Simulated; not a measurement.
# From PBE to G0W0: ZrBrN (layers cut from the bulk crystal)

Wanted: the gap of ZrBrN (layers cut from the bulk crystal) with a many-body correction, and the time that it takes.

Program: an electronic-structure code. Level of theory: PBE, then G0W0 on it, plane waves, PAW. Results are calculated unless marked as measured.

## Step 1: Starting point

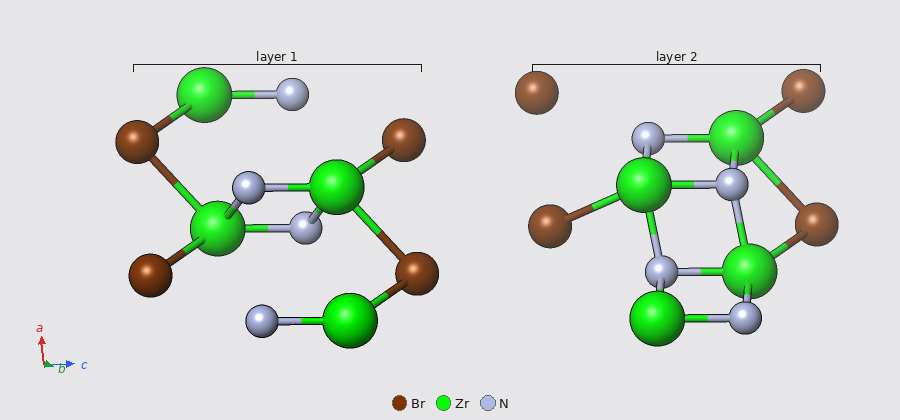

Start, viewed from the side, with the c axis across the page; bromine brown, zirconium green, nitrogen light blue. 2×1×1 cells are drawn. Bonds to atoms that aren't drawn are left out.

The cell holds 12 atoms: 4 Br, 4 Zr and 4 N. Cell: a = 3.654 Å, b = 3.654 Å, c = 60.600 Å, α = 90.0°, β = 90.0°, γ = 120.0°. It derives from ZrBrN. Regions: layer 1, 6 atoms (2 Br, 2 Zr and 2 N); layer 2, 6 atoms (2 Br, 2 Zr and 2 N). Vacuum lies along c.

Coordinates:

```xyz
12
Lattice="3.6541 0.0000 0.0000 -1.8271 3.1646 0.0000 0.0000 0.0000 60.6000" Properties=species:S:1:pos:R:3
Br    1.5035    1.2417   21.9470
Zr    3.3305    0.1868   23.9262
N    -0.3236    2.2965   24.3601
N     3.3305    0.1868   26.0890
Zr   -0.3236    2.2965   26.5230
Br    1.5035    1.2417   28.5022
Br    3.3305    0.1868   32.0978
Zr   -0.3236    2.2965   34.0770
N     1.5035    1.2417   34.5110
N    -0.3236    2.2965   36.2399
Zr    1.5035    1.2417   36.6738
Br    3.3305    0.1868   38.6530
```

The start is a generated structure, not a measured one. In the band run's own cell and settings the largest force is 0.12 eV/Å. The default PAW set here is soft_2. Its files were made with PBE. The Coulomb interaction is cut off across the vacuum.

## Step 2: Relaxation

The structure is relaxed first.

This step: DFT, PBE-D3(BJ), plane waves, PAW.

Contents of input.yaml:

```yaml
crystal:
  lattice:
    - [3.6541220037, 0.0, 0.0]
    - [-1.827061002, 3.1645624838, 0.0]
    - [0.0, 0.0, 60.6]
  atoms:
    - { symbol: Br, position: [0.60763019, 0.39236981, 0.3621618474] }
    - { symbol: Zr, position: [0.94096353, 0.05903647, 0.3948216232] }
    - { symbol: "N", position: [0.27429686, 0.72570314, 0.4019826448] }
    - { symbol: "N", position: [0.94096353, 0.05903647, 0.4305123169] }
    - { symbol: Zr, position: [0.27429686, 0.72570314, 0.4376733384] }
    - { symbol: Br, position: [0.60763019, 0.39236981, 0.4703331143] }
    - { symbol: Br, position: [0.94096353, 0.05903647, 0.5296668857] }
    - { symbol: Zr, position: [0.27429686, 0.72570314, 0.5623266616] }
    - { symbol: "N", position: [0.60763019, 0.39236981, 0.5694876831] }
    - { symbol: "N", position: [0.27429686, 0.72570314, 0.5980173552] }
    - { symbol: Zr, position: [0.60763019, 0.39236981, 0.6051783768] }
    - { symbol: Br, position: [0.94096353, 0.05903647, 0.6378381526] }
  periodic: [true, true, false]
kpoints:
  mp_grid: { grid: [6, 6, 1] }
hamiltonian:
  xc: pbe
  dispersion: d3bj
scf:
  occupations: { method: fermi_dirac, width: 0.02 }
relax:
  f_tol: 0.01
  max_steps: 100
  cell: {}
```

Command:

```sh
> dft run input.yaml --threads 4 --pin off --max-ram 17510MiB --backend cpu --events-out ev --progress --plain --runs-dir out
```

Numbers of over 12 decimals in the logs are rounded to 6 here.

Output:

```text
Engine: dft, aarch64-unknown-linux-gnu
Pseudopotentials: kind: paw
Pseudopotential: Br, paw, valence charge 7, recommended cutoff 420 eV (normal), Br.paw
Pseudopotential: Zr, paw, valence charge 12, recommended cutoff 420 eV (normal), Zr.paw
Pseudopotential: N, paw, valence charge 5, recommended cutoff 420 eV (normal), N.paw
Functional definition: PBE
  parameter kappa = 0.804
  parameter beta = 0.066725
  exchange = pbe_x(kappa = kappa, mu = beta*pi^2/3)
  correlation = pbe_c(beta = beta)
Crystal: 12 atoms, lattice volume = 700.760 Å³
Basis set: ecut = 420 eV, 13475 PW (Γ), exchange–correlation on 50×50×864 points (8 copies of the dense FFT grid, shifted against one another)
Bands: 60, of which v1, the nominal top of the filled ones, is band 48 counted from 1 (47 counted from 0)
Symmetry: 12 space group operations
Space group: P-3m1 (ITA 164), of the structure as read, at distance tolerance 8.9e-5 Å
k-points: 7 of 36
Non-local potential: Br, projectors of the file, l = 0: 2, l = 1: 2, l = 2: 2
Non-local potential: Zr, projectors of the file, l = 0: 3, l = 1: 2, l = 2: 2, l = 3: 2
Non-local potential: N, projectors of the file, l = 0: 2, l = 1: 2, l = 2: 1
PAW form: soft (Blöchl's): semilocal exchange-correlation on the pseudo side does not see the compensation charge
PAW one-centre angular grid: Br, 110 points (default); XC on 64 Gauss nodes
PAW one-centre angular grid: Zr, 590 points (default); XC on 64 Gauss nodes
PAW one-centre angular grid: N, 110 points (default); XC on 64 Gauss nodes
Initial density: superposition of atomic densities (neutral atoms: chi_scale 0, normalization atom), corrected by the library's trained network
Initial wavefunctions: pseudopotential atomic-orbital guess
Functional: x = pbe(κ = 0.804, μ = 0.219515), c = pbe(β = 0.066725)
SCF iter   1: F=—  HF=-29427.339386 eV  |F-HF|=—  |Δ(HF+E_count)|=         —  Δρ=1.82e-3  dr2=3.64e-2  ethr=1.77e-3  ⟨swp⟩=13.4  Hψ=2805  notcnv=0  defer=3
preconditioner: auto → Resta (q_TF=auto, 1.959 Å⁻¹)  ε∞=2.5  [insulator: Δε(μ)=1.584 eV  Ē_g=9.083 eV  σ=0.020 eV  W_gap=1.00  n_scr=36 (ndim 8)  ℏωp=11.2 eV  f_vac=0.666  D(μ)=0.00/eV (n_scr^D=0)  ε∞_Penn≈2.5  vacuum switching on, ρ_ref=6.0e-3 e/Å³]
SCF iter   2: F=—  HF=-29427.343230 eV  |F-HF|=—  |Δ(HF+E_count)|=   3.84e-3  Δρ=1.10e-3  dr2=1.50e-2  ethr=3.79e-5  ⟨swp⟩=4.7  Hψ=1046  notcnv=0  defer=42
SCF iter   3: F=—  HF=-29427.343000 eV  |F-HF|=—  |Δ(HF+E_count)|=   2.30e-4  Δρ=6.09e-4  dr2=1.58e-3  ethr=1.56e-5  ⟨swp⟩=2.7  Hψ=663  notcnv=0  defer=42
SCF iter   4: F=—  HF=-29427.345056 eV  |F-HF|=—  |Δ(HF+E_count)|=   2.06e-3  Δρ=2.39e-4  dr2=5.17e-4  ethr=1.65e-6  ⟨swp⟩=3.9  Hψ=994  notcnv=0  defer=42
SCF iter   5: F=—  HF=-29427.345295 eV  |F-HF|=—  |Δ(HF+E_count)|=   2.39e-4  Δρ=6.59e-5  dr2=3.49e-5  ethr=5.39e-7  ⟨swp⟩=2.6  Hψ=625  notcnv=0  defer=42
SCF iter   6: F=—  HF=-29427.345755 eV  |F-HF|=—  |Δ(HF+E_count)|=   4.59e-4  Δρ=2.54e-5  dr2=5.51e-6  ethr=3.64e-8  ⟨swp⟩=3.6  Hψ=926  notcnv=0  defer=42
SCF iter   7: F=—  HF=-29427.345758 eV  |F-HF|=—  |Δ(HF+E_count)|=   3.48e-6  Δρ=7.68e-6  dr2=6.75e-7  ethr=5.74e-9  ⟨swp⟩=3.0  Hψ=768  notcnv=0  defer=42
SCF iter   8: F=-29427.345759 eV  HF=-29427.345759 eV  |F-HF|=1.56e-7  |Δ(HF+E_count)|=   8.60e-7  Δρ=3.56e-6  dr2=9.90e-8  ethr=1.04e-10  ⟨swp⟩=5.3  Hψ=2407  notcnv=0
SCF 1 converged in 8 iterations: F = -29427.345759 eV  dr2 = 9.90e-8
  greatest PAW one-centre occupation: 0.995 electrons in one spin orbital (limit 2), on the Zr atom at site 7 (counted from 0), in its partial waves of l = 0
relax step   1: F+E_penalty+E_count = -29427.34575910 eV  Δ(F+E_penalty+E_count) = +0.000e0 eV  max|allowed force component| = 1.297e-1 eV/Å  Δτ_max = 0.0000 Å  P = -3.079 N/m  Ω = 700.760 Å³  fix = [c, alpha, beta]  reactions: c -0.000 N/m  (8 SCF iters, dr2 threshold 1.00e-7 eV, accepted)
[...]
relax step   2: F+E_penalty+E_count = -29427.37675201 eV  Δ(F+E_penalty+E_count) = -3.099e-2 eV  max|allowed force component| = 1.310e-1 eV/Å  Δτ_max = 0.1484 Å  P = +0.230 N/m  Ω = 692.519 Å³  energy of the carried Pulay correction = +2.823e-3 eV  fix = [c, alpha, beta]  reactions: c +0.000 N/m  (8 SCF iters, dr2 threshold 1.20e-6 eV, accepted)
[...]
relax step   3: F+E_penalty+E_count = -29427.37957842 eV  Δ(F+E_penalty+E_count) = -2.826e-3 eV  max|allowed force component| = 7.495e-2 eV/Å  Δτ_max = 0.0906 Å  P = +0.742 N/m  Ω = 692.054 Å³  energy of the carried Pulay correction = +2.983e-3 eV  fix = [c, alpha, beta]  reactions: c +0.000 N/m  (8 SCF iters, dr2 threshold 1.07e-6 eV, accepted)
[...]
relax step   4: F+E_penalty+E_count = -29427.38068641 eV  Δ(F+E_penalty+E_count) = -1.108e-3 eV  max|allowed force component| = 1.261e-2 eV/Å  Δτ_max = 0.0231 Å  P = -0.012 N/m  Ω = 693.264 Å³  energy of the carried Pulay correction = +2.566e-3 eV  fix = [c, alpha, beta]  reactions: c -0.000 N/m  (7 SCF iters, dr2 threshold 3.51e-7 eV, accepted)
[...]
relax step   5: F+E_penalty+E_count = -29427.38067707 eV  Δ(F+E_penalty+E_count) = +9.346e-6 eV  max|allowed force component| = 4.590e-3 eV/Å  Δτ_max = 0.0056 Å  P = -0.012 N/m  Ω = 693.337 Å³  energy of the carried Pulay correction = +2.541e-3 eV  fix = [c, alpha, beta]  reactions: c -0.000 N/m  (7 SCF iters, dr2 threshold 9.93e-9 eV, accepted)
[...]
relax step   6: F+E_penalty+E_count = -29427.37832034 eV  Δ(F+E_penalty+E_count) = +2.357e-3 eV  max|allowed force component| = 4.629e-3 eV/Å  Δτ_max = 0.0000 Å  P = -0.042 N/m  Ω = 693.337 Å³  fix = [c, alpha, beta]  reactions: c -0.000 N/m  stress off target by 4.24e-2 N/m on what of the cell is left free  SCF on the basis re-selected at this cell (its energy is not comparable with the rows above)  (7 SCF iters)
basis re-selected at this cell: Δ(F+E_penalty+E_count) = +2.357e-3 eV, ΔP = -0.030 N/m vs the last step (what re-selecting the basis moved, of the pressure what is left beyond the Pulay correction that the steps carried, after the strain that the cell walked since its last selection, with what the two solves' SCF thresholds leave and, on support functions, any second-order correction that the steps lacked; it is no m [...]
SCF converged after 7 iterations
Free energy (F): -29427.378320 eV
Harris-Foulkes:  -29427.378320 eV  (|F-HF|=6.29e-10)
Internal energy: -29427.378320 eV  (E = F + TS)
E sigma→0 (E₀):  -29427.378320 eV
Fermi energy:    -5.406846 eV
--- Per-component energies (eV) ---
  E_band       = -1954.271195
  E_kinetic    = 2399.054623
  E_local      = -665218.340828  (includes V_loc(G=0)·N_el)
  E_nonlocal   = 773.870830
  E_hartree    = 331012.068317
  E_xc         = -1952.955541
  E_vxc        = -1493.992412  (∫ρ·V_xc dr)
  E_paw        = -21307.865180  (= ΣΔE_a)
  E_vpaw       = -438.998403  (= ΣTr[D̂ρ^β])
  E_aug_tail   = 0.000495  (compensation charges beyond the density's cutoff)
  E_ewald      = 324870.326446
  E_disp       = -3.537482  (pairwise vdW)
  E_smearing   = -0.000000  (= −TS)
  E_closure    = 0.000000  (closes the sum)
  Σ components = -29427.378320   (vs F -29427.378320, Δ=0.00e0)
--- Forces (eV/Å), atoms counted from 1 ---
  atom   1  Br     0.00000000     0.00000000    -0.00003254
  atom   2  Zr     0.00000000     0.00000000    -0.00205398
  atom   3  N     -0.00000000    -0.00000000     0.00037414
  atom   4  N     -0.00000000     0.00000000    -0.00199582
  atom   5  Zr    -0.00000000    -0.00000000     0.00097546
  atom   6  Br    -0.00000000    -0.00000000     0.00462903
  atom   7  Br     0.00000000     0.00000000    -0.00462903
  atom   8  Zr     0.00000000     0.00000000    -0.00097546
  atom   9  N      0.00000000    -0.00000000     0.00199582
  atom  10  N      0.00000000     0.00000000    -0.00037414
  atom  11  Zr     0.00000000    -0.00000000     0.00205398
  atom  12  Br    -0.00000000    -0.00000000     0.00003254
  max |Σ_I F_I| component: 1.48e-16 eV/Å
--- 2D stress c σ (N/m, compression-positive) ---
       -0.042435       0.000000       0.000000
        0.000000      -0.042435      -0.000000
        0.000000      -0.000000      -0.000000
  P = ½ c Tr σ = -0.0424 N/m
--- Relaxed structure (5 steps of the walk, 5 accepted, 1 SCFs on fresh bases) ---
  F+E_penalty+E_count = -29427.37832034 eV   max|allowed force component| = 4.629e-3 eV/Å   (the final SCF, on the basis selected at the relaxed cell)
  cell:  # Å, volume = 693.3373 Å³
    - [3.634717, 8.614274292204431e-11, 0]
    - [-1.817359, 3.147758, 0]
    - [0, 0, 60.6]
  atoms:
    - { symbol: Br, position: [0.607630, 0.392370, 0.365342] }
    - { symbol: Zr, position: [0.940964, 0.059036, 0.398086] }
    - { symbol: N, position: [0.274297, 0.725703, 0.405215] }
    - { symbol: N, position: [0.940964, 0.059036, 0.433819] }
    - { symbol: Zr, position: [0.274297, 0.725703, 0.440945] }
    - { symbol: Br, position: [0.607630, 0.392370, 0.473577] }
    - { symbol: Br, position: [0.940964, 0.059036, 0.526423] }
    - { symbol: Zr, position: [0.274297, 0.725703, 0.559055] }
    - { symbol: N, position: [0.607630, 0.392370, 0.566181] }
    - { symbol: N, position: [0.274297, 0.725703, 0.594785] }
    - { symbol: Zr, position: [0.607630, 0.392370, 0.601914] }
    - { symbol: Br, position: [0.940964, 0.059036, 0.634658] }
```

Run time: 31 s. Hardware: 4 threads of Arm Neoverse V1, shared host; peak memory 1.5 GiB; 2 min of CPU time.

Step by step:

```
step  energy less that of the first step (eV)  largest force component (eV/Å)  volume (Å³)
   1                                   0.0000                          0.1297       700.76
   2                                  -0.0310                          0.1310       692.52
   3                                  -0.0338                          0.0749       692.05
   4                                  -0.0349                          0.0126       693.26
   5                                  -0.0349                          0.0046       693.34
  6*                                  -0.0326                          0.0046       693.34
```

Relaxation steps marked * repeat the geometry before them on a plane-wave basis chosen anew for their cell, so energy and pressure can jump there.

Forces are held to the 12 operations that the run works with; a distortion that breaks them can't arise in this run.

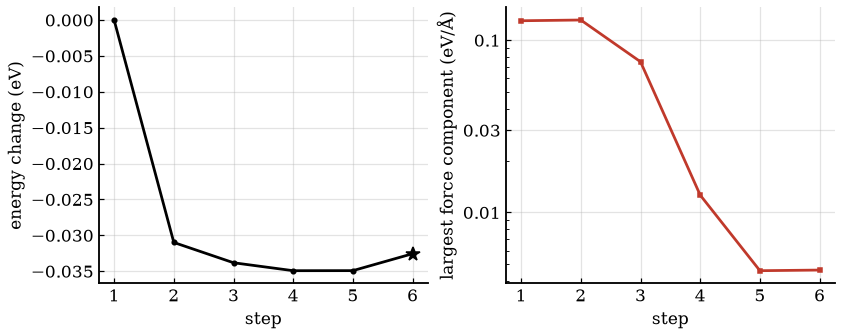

Energy and largest force along the relaxation. Stars mark steps on a basis chosen anew.

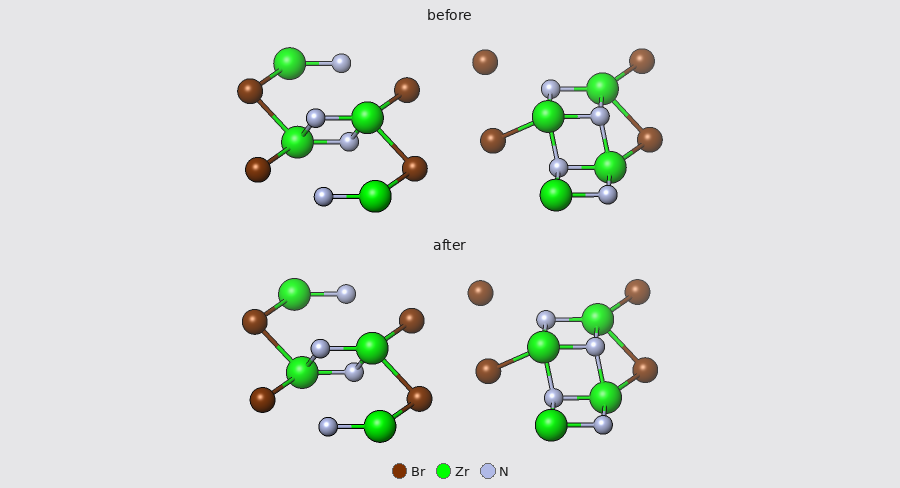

The structure before and after the relaxation, drawn at the same scale. Bonds to atoms that aren't drawn are left out.

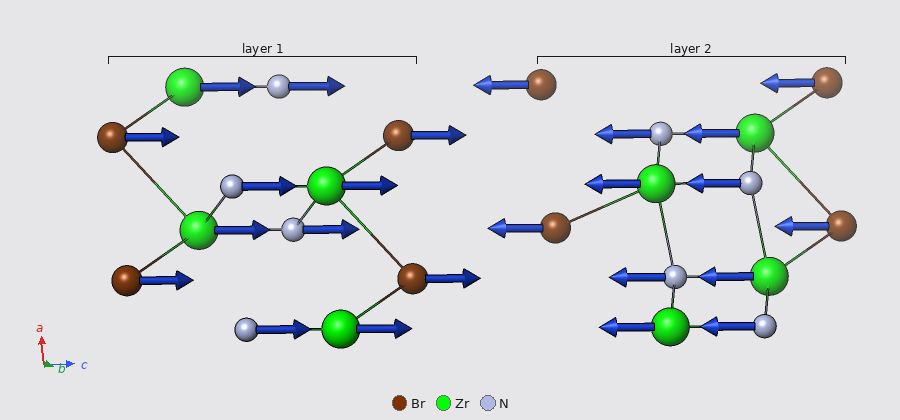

Displacements in the relaxation, exaggerated, measured against the changing cell; the longest in the cell stands for 0.20 Å. Bonds to atoms that aren't drawn are left out. 2×1×1 cells are drawn.

```
cell as run  before  after  change
      a (Å)   3.654  3.635  -0.5 %
      b (Å)   3.654  3.635  -0.5 %
```

The atoms that moved most (Å, along periodic axes as changes of fractional coordinates times the final cell, across vacuum about the mean position):

```
atom     dx     dy      dz  length
  N9  0.000  0.000  -0.200   0.200
  N4  0.000  0.000   0.200   0.200
 Zr8  0.000  0.000  -0.198   0.198
 Zr5  0.000  0.000   0.198   0.198
 Zr2  0.000  0.000   0.198   0.198
Zr11  0.000  0.000  -0.198   0.198
 Br6  0.000  0.000   0.197   0.197
 Br7  0.000  0.000  -0.197   0.197
```

(Part 1 of 3 ends here.)

[Paths, hosts, dates, memory and timing lines, banners, echoed tables and standing remarks are left out of the program output.]

[Logs are printed without paths, hosts, clocks, repeated set-up lines and the standing remarks that a program may print on its own settings, such as how far it seeks lower states.]

[Runs of the session that timed out or met a known fault of the program may be left out.]

[Cells called generated may have been cut or substituted from an entry of the Crystallography Open Database or the Materials Project.]

[Hosts, paths, dates, database ids (printed as entryN), source tags and the programs' standing remarks are cut or masked in the printed files.]
